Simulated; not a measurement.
# Where Hf_Al puts its levels in the gap of Al2O3 (R-3c)

Wanted: the transition levels of a substitutional impurity in Al2O3 (R-3c), from a cell of 80 host atoms with 1 Al taken out and 1 Hf put in.

Program: an electronic-structure code. Level of theory: place-levels on PBEsol runs: charge-transition levels and formation energies with image-charge correction and potential alignment at the atomic sites; PAW set soft_1. Results are calculated unless marked as measured.

**Measured values to reproduce.**

For Al2O3, alpha (corundum) (high-purity reference sample), “Multi-petahertz electron interference in Cr:Al2O3 solid-state material” (2018, pmc:5906618) quotes earlier work: band gap (optical band gap of host from absorption) 8.7 eV [literature value quoted for a high-purity sample; optical absorption edge, temperature …].

This is a report of a sequence of runs, with most program output left out.

### Step 1. Starting point

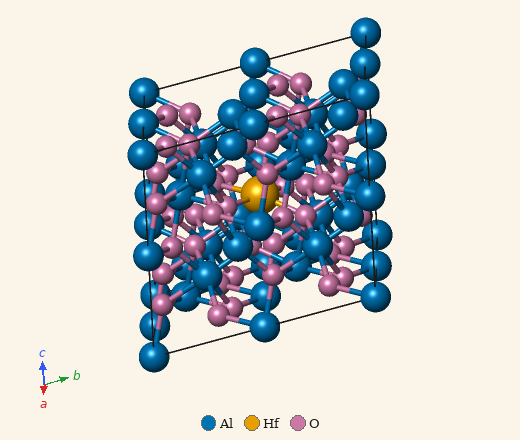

The starting structure, seen slightly off an axis (aluminium blue, hafnium orange, oxygen pink). Bonds to atoms that aren't drawn are left out. Some periodic images of atoms are drawn too.

The cell holds 80 atoms: 31 Al, 1 Hf and 48 O. Its edges and angles: a = 10.278 Å, b = 10.278 Å, c = 10.278 Å, α = 55.3°, β = 55.3°, γ = 55.3°. It derives from Al2O3 (space group R-3c). Nearest the centre at fractional (0.426, 0.426, 0.426): Hf2 at 0.00 Å, O49 at 1.86 Å, O20 at 1.86 Å, O26 at 1.86 Å, O47 at 1.97 Å, O25 at 1.97 Å, O18 at 1.97 Å, Al1 at 2.66 Å.

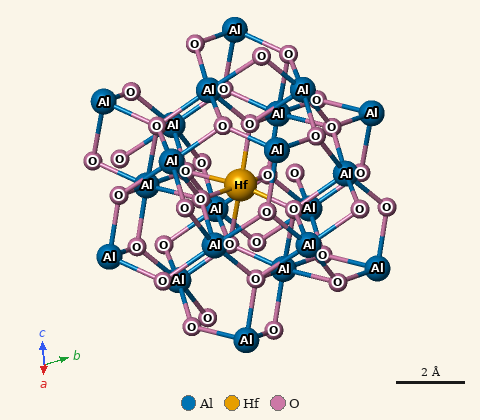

The atoms within 5 Å of the centre.

Known beforehand: the electronic dielectric constant, (3.29, 3.29, 3.26), and the static one, (9.66, 9.66, 11.75), from a response run on this crystal (DFPT, PBEsol) at that run's own cell.

The cell's shortest repeat is 9.5 Å.

### Step 2. Charge states

A transition level is the Fermi level at which two charge states cost the same, so each charge needs its own total energy, at its own relaxed structure.

Random displacements of about 0.05 Å break the site symmetry at the start, so that the relaxation can reach a distorted minimum if there is one. Forces are taken at one point at (¼, ¼, ¼). The cell holds 1 electron more than the neutral one, with a uniform background that keeps it neutral on the whole.

The sampling was tested on the host first: at the k-points planned (1x1x1 shifted 0.25 0.25 0.25) its energy lies 0.004 eV an atom from the dense-mesh value, under the bound of 0.02 eV set for this test; that bounds the host's error, not the defect's.

One of the inputs; charge, spin and start change from state to state.

qm1.relax/input.yaml reads:

```yaml
crystal:
  lattice:
    - [4.77330533, 2.75586912, 8.67524507]
    - [-4.77330533, 2.75586912, 8.67524507]
    - [0.0, -5.51173823, 8.67524507]
  atoms:
    - { symbol: Al, position: [0.3239766, 0.3239766, 0.3239766] }
    - { symbol: Hf, position: [0.4260234, 0.4260234, 0.4260234] }
[... 8 atom lines left out ...]
    - { symbol: Al, position: [0.3239766, 0.3239766, 0.8239766] }
[... 4 atom lines left out ...]
    - { symbol: O, position: [0.47208415, 0.125, 0.77791585] }
[... 1 atom line left out ...]
    - { symbol: O, position: [0.375, 0.22208415, 0.52791585] }
[... 1 atom line left out ...]
    - { symbol: O, position: [0.27791585, 0.47208415, 0.625] }
    - { symbol: Al, position: [0.3239766, 0.8239766, 0.3239766] }
[... 3 atom lines left out ...]
    - { symbol: O, position: [0.22208415, 0.52791585, 0.375] }
    - { symbol: O, position: [0.47208415, 0.625, 0.27791585] }
[... 2 atom lines left out ...]
    - { symbol: O, position: [0.125, 0.77791585, 0.47208415] }
[... 3 atom lines left out ...]
    - { symbol: Al, position: [0.0739766, 0.5739766, 0.5739766] }
[... 4 atom lines left out ...]
    - { symbol: O, position: [0.375, 0.72208415, 0.52791585] }
[... 2 atom lines left out ...]
    - { symbol: Al, position: [0.8239766, 0.3239766, 0.3239766] }
[... 5 atom lines left out ...]
    - { symbol: O, position: [0.52791585, 0.375, 0.22208415] }
[... 1 atom line left out ...]
    - { symbol: O, position: [0.625, 0.27791585, 0.47208415] }
    - { symbol: O, position: [0.77791585, 0.47208415, 0.125] }
[... 2 atom lines left out ...]
    - { symbol: Al, position: [0.5739766, 0.0739766, 0.5739766] }
[... 3 atom lines left out ...]
    - { symbol: O, position: [0.52791585, 0.375, 0.72208415] }
[... 5 atom lines left out ...]
    - { symbol: Al, position: [0.5739766, 0.5739766, 0.0739766] }
[... 1 atom line left out ...]
    - { symbol: O, position: [0.72208415, 0.52791585, 0.375] }
[... 14 atom lines left out ...]
    - { symbol: O, position: [0.77791585, 0.97208415, 0.625] }
  host:
    repeats: [2, 2, 2]
    atoms:
      - { symbol: Al, position: [0.6479532, 0.6479532, 0.6479532] }
      - { symbol: Al, position: [0.8520468, 0.8520468, 0.8520468] }
      # ... 8 more atoms of the perfect host
total_charge: -1
basis:
  ecutwfc: 420
  xc_grid: 2
hamiltonian:
  xc: pbesol
  pseudopotentials: { kind: paw, paw: { folder: soft_1 }, xc_functional: pbe }
kpoints:
  mp_grid: { grid: [1, 1, 1], shift: [0.25, 0.25, 0.25] }
scf:
  occupations: { method: fixed }
  max_iter: 100
output:
  forces: true
  charged_corrections:
    epsilon: [3.29, 3.29, 3.26]
    static_epsilon: [9.66, 9.66, 11.75]
    defect_position: [0.426023, 0.426023, 0.426023]
relax:
  f_tol: 0.02
  max_steps: 80
  random_displacement: { amplitude: 0.05, seed: 2021 }
checkpoint:
  write: "../qm1.relax.run"
  compress: false
  write_wavefunctions: true
  write_every: 100000
```

Run with:

```console
$ dft run input.yaml --threads 4 --pin off --max-ram 7536MiB --backend cpu --events-out ev --progress --plain --runs-dir out
```

The relaxed structure is kept and the sampling changed to a 2×2×2 shifted mesh.

The run of this state that the levels use, under PBEsol:

qm1.point/input.yaml reads:

```yaml
crystal:
  checkpoint: "../qm1.relax.run"
  host: checkpoint
total_charge: -1
basis:
  ecutwfc: 420
  xc_grid: 2
hamiltonian:
  xc: pbesol
  pseudopotentials: { kind: paw, paw: { folder: soft_1 }, xc_functional: pbe }
kpoints:
  mp_grid: { grid: [2, 2, 2], shift: [0.5, 0.5, 0.5] }
scf:
  occupations: { method: fermi_dirac, width: 0.01 }
  max_iter: 100
output:
  forces: true
  eigenvalues: true
  charged_corrections:
    epsilon: [3.29, 3.29, 3.26]
    static_epsilon: [9.66, 9.66, 11.75]
    defect_position: [0.426023, 0.426023, 0.426023]
  eigenstates: { localisation: true }
  populations: true
  band_densities: [{ bands: [v1, v1] }, { bands: [c1, c1] }]
  write_density: true
  write_potential: true
  volumetric_format: npy
  elf: true
checkpoint:
  read: "../qm1.relax.run"
  write: "../qm1.point.run"
  compress: false
  write_wavefunctions: false
  write_every: 100000
```

Relaxations under PBEsol at one point at (¼, ¼, ¼); times on 4 threads of Arm Neoverse V2, shared host:

```csv
charge,moment (μB),occupations,outcome,steps,largest displacement against the far atoms (Å),time
−1,0,fixed,converged,12,0.88,93 s
0,1,fixed,converged,6,0.23,1.9 min
+1,0,fixed,converged,5,0.17,42 s
```

Single points under PBEsol at a 2×2×2 shifted mesh; times on 4 threads of Arm Neoverse V2, shared host:

```csv
charge,moment (μB),occupations,outcome,time
−1,0,fermi-dirac,converged,32 s
0,1,fermi-dirac,converged,2.3 min
+1,0,fermi-dirac,converged,29 s
```

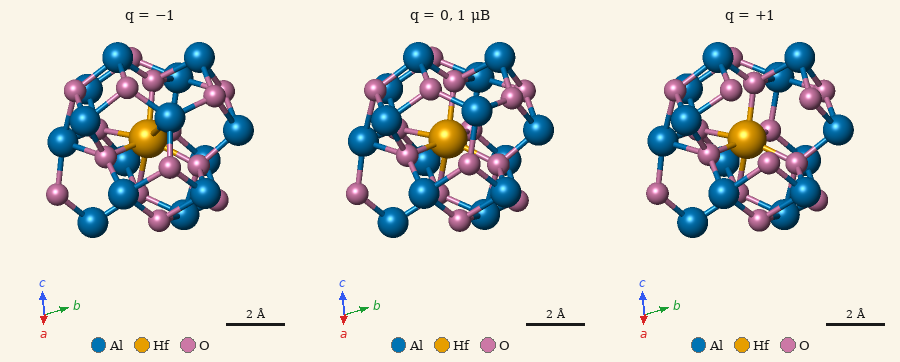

The structures near the centre after relaxation with PBEsol, by charge.

Distances (Å) from Hf2 to the nearest atoms after relaxation with PBEsol:

```csv
charge,moment (μB),1.,2.,3.,4.,5.,6.
−1,0,O 2.01,O 2.01,O 2.01,O 2.22,O 2.22,O 2.22
0,1,O 2.00,O 2.00,O 2.00,O 2.18,O 2.18,O 2.18
+1,0,O 1.97,O 1.97,O 1.97,O 2.12,O 2.12,O 2.12
```

### Step 3. Levels against the band edges, PBEsol

A charged cell interacts with its images and the background, and its potential has another zero than the host's. place-levels removes the first by a point-charge model, screened by the static dielectric constant since the ions have relaxed around the charge, and the second by comparing potentials at atoms far from the defect.

The host is a run of the defect-free crystal in the same cutoffs, grids and k-points, so that basis and sampling errors cancel in part in the differences. The host is run in a cell of 10 atoms on a matching mesh. Its band edges are searched through the zone by a band path, so the gap is smaller than, or equal to, that on the mesh. Chemical potentials are energies per atom of Al (fcc) and Hf (hcp), run with the same functional and cutoff.

levels.point.yaml reads:

```yaml
host:
  run: host.point.run
states: [qm1.point.run, q0_M1.point.run, qp1.point.run]
geometry_from:
  qm1.point.run: qm1.relax.run
  q0_M1.point.run: q0_M1.relax.run
  qp1.point.run: qp1.relax.run
  host.point.run: host.relax.run
chemical_potentials:
  Al:
    energy: -524.554572
    dataset: <sha256 of the dataset>
  Hf:
    energy: -15598.803721
    dataset: "<sha256 of the dataset>"
epsilon: [3.29, 3.29, 3.26]
static_epsilon: [9.66, 9.66, 11.75]
vertical:
  - { from: qm1.point.run, to: qm1.point_neutral.run }
  - { from: qp1.point.run, to: qp1.point_neutral.run }
```

Run with:

```console
$ dft place-levels levels.point.yaml -- --threads 4 --pin off --max-ram 7536MiB
```

Run time: 0.29 s. Hardware: 4 threads of Arm Neoverse V2, shared host.

Levels between the charges placed, in eV above the valence top:

```
        gap (eV)  (+1/0)  (0/−1)
PBEsol      6.04    5.61    5.96
```

Corrections by state:

```csv
charge,moment (μB),image terms and alignment (eV),band filling (eV),ε used,"over the lowest of its charge, as the program ranks them, band filling apart (eV)"
+1,0.0,0.662,-,"principal values (9.66, 9.66, 11.75)",0.000
0,1.0,0.000,-,-,0.000
−1,0.0,-0.377,-,"principal values (9.66, 9.66, 11.75)",0.000
```

The charged structures listed were also run neutral, and place-levels reads from each pair, by the potential or the spins, how wide the charge is by which they differ; that can be the carrier of either run.

| charge | rms radius (Å) | spread where it is widest against the cell (Å) | wide from (Å) | reading |
| --- | --- | --- | --- | --- |
| +1 | 2.1 | 1.20 | 1.36 | narrow |
| −1 | 1.5 | 0.85 | 1.36 | narrow |

The neutral runs of these pairs need not share the spin of the lowest neutral state, and very wide values only mean spread over the cell.

From the program's caveats on the states, each cut to its opening words:

- charge 0 (1 μB): its alignment with the host at atomic sites is doubtful: the mean over the far sites moves by -0.0625 eV from their farther parts to their nearer, more than [...]
- charge 0 (1 μB): its displacements don't fall off away from the defect: farther atoms stand 0.015 Å off the host's places
- charge −1: its alignment with the host at atomic sites is doubtful: the mean over the far sites moves by -0.1820 eV from their farther parts to their nearer, more than [...]
- charge −1: its displacements don't fall off away from the defect: farther atoms stand 0.043 Å off the host's places

The host's formation energy from the elements is -3.093 eV per atom; it sets how far the chemical potentials can move.

Limit set by the element alone; other compounds of these elements are not counted. Chemical potentials from the elements' reference states: Al 0.00 eV, O -5.15 eV, Hf 0.00 eV. Formation energy by charge state (Al-rich; gap 6.04 eV):

| charge | at valence top (eV) | at conduction bottom (eV) | correction included (eV) |
| --- | --- | --- | --- |
| +1 | -2.23 | 3.81 | 0.66 |
| 0 | 3.37 | 3.37 | 0.00 |
| −1 | 9.33 | 3.29 | -0.38 |

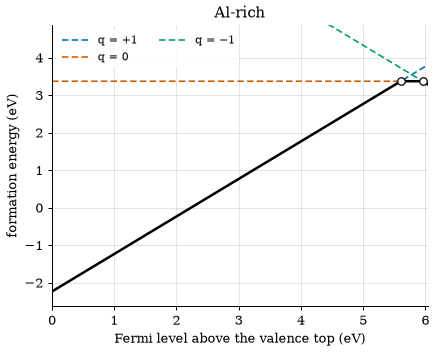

Formation energy against Fermi level; the thick line follows the lowest charge state and circles mark the transition levels.

Limit set by the element alone; other compounds of these elements are not counted. Chemical potentials from the elements' reference states: O 0.00 eV, Al -7.73 eV, Hf 0.00 eV. Formation energies (O-rich), with the Fermi level at the valence top and at the conduction bottom (gap 6.04 eV):

```
charge  at valence top (eV)  at conduction bottom (eV)  correction included (eV)
    +1                -9.96                      -3.93                      0.66
     0                -4.36                      -4.36                      0.00
    −1                 1.60                      -4.44                     -0.38
```

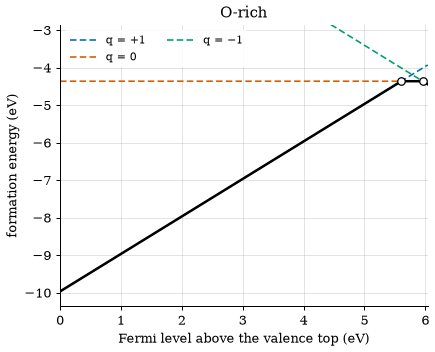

Formation energy against Fermi level; the thick line follows the lowest charge state and circles mark the transition levels.

The charge transition levels (eV, zero at the valence-band top of the host):

|  | conduction bottom | valence top |
| --- | --- | --- |
| Hf_Al | 6.04 | 0.00 |

```csv
,level,energy (eV)
Hf_Al,(+1/0),5.61
Hf_Al,(0/−1),5.96
```

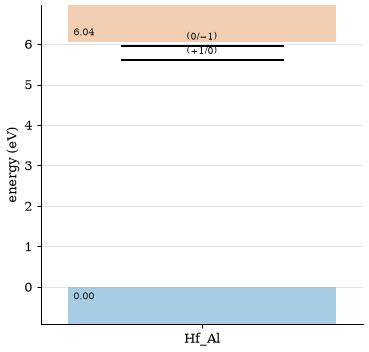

Charge transition levels. Shaded: valence and conduction bands.

### Step 4. The same at the relaxations' own k-points

The relaxations' own energies give the levels at their sampling, for comparison.

levels.relax_mesh.yaml reads:

```yaml
host:
  run: host.relax.run
states: [qm1.relax.run, q0_M1.relax.run, qp1.relax.run]
chemical_potentials:
  Al:
    energy: -524.554572
    dataset: <sha256 of the dataset>
  Hf:
    energy: -15598.803721
    dataset: "<sha256 of the dataset>"
```

Run with:

```console
$ dft place-levels levels.relax_mesh.yaml -- --threads 4 --pin off --max-ram 7536MiB
```

Elapsed: 0.1 s, on 4 threads.

Levels between neighbouring charges, in eV above the valence top:

```csv
,gap (eV),(+1/0),(0/−1)
"one point at (¼, ¼, ¼)",6.04,5.54,5.93
a 2×2×2 shifted mesh,6.04,5.61,5.96
```

Going from one point at (¼, ¼, ¼) to a 2×2×2 shifted mesh moves the levels that carry no band-filling term by up to 0.07 eV and formation energies against the elements by up to 0.10 eV.

### Step 5. What came out

```json
{"gap of the host": "6.04 eV (PBEsol)", "level (plus 1/0)": "5.61 eV above the valence top", "level (0/minus 1)": "5.96 eV above the valence top", "lowest of the charges placed, just above the valence top (0.02 eV)": "+1", "lowest of the charges placed, just below the conduction bottom (0.02 eV)": "−1", "lowest formation energy at mid-gap of the charges run, Al-rich": "0.79 eV", "lowest formation energy at mid-gap of the charges run, O-rich": "-6.94 eV"}
```

What this shows: Of the charges placed (−1, 0 and +1), the lowest changes at 5.61 eV (+1/0) and 5.96 eV (0/−1) above the valence top, in a gap of 6.04 eV. (+1/0) and (0/−1) lie nearer to a band edge than the share of the finite-size correction in them (0.66 and 0.38 eV), and that correction holds for a localised charge alone. (0/−1) lies 0.08 eV from a band edge, less than the doubt on such levels. Charges above +1 and below −1 were not placed, so these runs say nothing of levels that involve them. States placed: +1 at 0 μB; 0 at 1 μB; −1 at 0 μB. Other spin states or structures, where not listed, weren't placed. Hf is taken at its element; compounds, which aren't counted here, bound the chemical potentials and would shift these formation energies. The lowest formation energy (O-rich) is negative across the gap, so the defect would form by itself: these chemical potentials lie beyond what competing compounds allow, or the host is unstable against it. Going from one point at (¼, ¼, ¼) to a 2×2×2 shifted mesh moves the levels that carry no band-filling term by up to 0.07 eV and formation energies against the elements by up to 0.10 eV. The program doubts the alignment of potentials for at least one state, a sign that the cell is small. Limits: PBEsol makes the gap too small and tends to spread out bound carriers; where a gas molecule sets a chemical potential or the host's formation energy, its binding is uncorrected; spin–orbit coupling, which can matter with heavy atoms, is left out; force components of up to 0.16 eV/Å remain in a run at the final settings.

Computed beside measured:

```
                                                                                                 quantity  measured           PBEsol
band gap (least gap of the host; the measured gap is an optical one, which needn't be the least gap) (eV)       8.7  6.04 (-2.66 eV)
```

Measured values from pmc:5906618 (2018).

Verdict: The band gap is off by -2.66 eV: a clear miss. Local and semilocal functionals usually give gaps below the measured ones. An optical gap can lie under the band gap by the exciton's binding. Zero-point and thermal motion shift the measured gap.

[Logs are printed without paths, hosts, clocks, repeated set-up lines and the standing remarks that a program may print on its own settings, such as how far it seeks lower states.]

[Hosts, paths, dates, database ids (printed as entryN), source tags and the programs' standing remarks are cut or masked in the printed files.]

[Where a table of states has a column of steps, it counts the stored structures, which are thinned; the runs took as many ionic steps or more.]

[A defect's name tells the site on which it was built; relaxed atoms can leave that site.]

[For some hosts the program warned that the k-mesh of the response run may be too coarse for force constants and the static dielectric constant; such warnings are not shown here.]
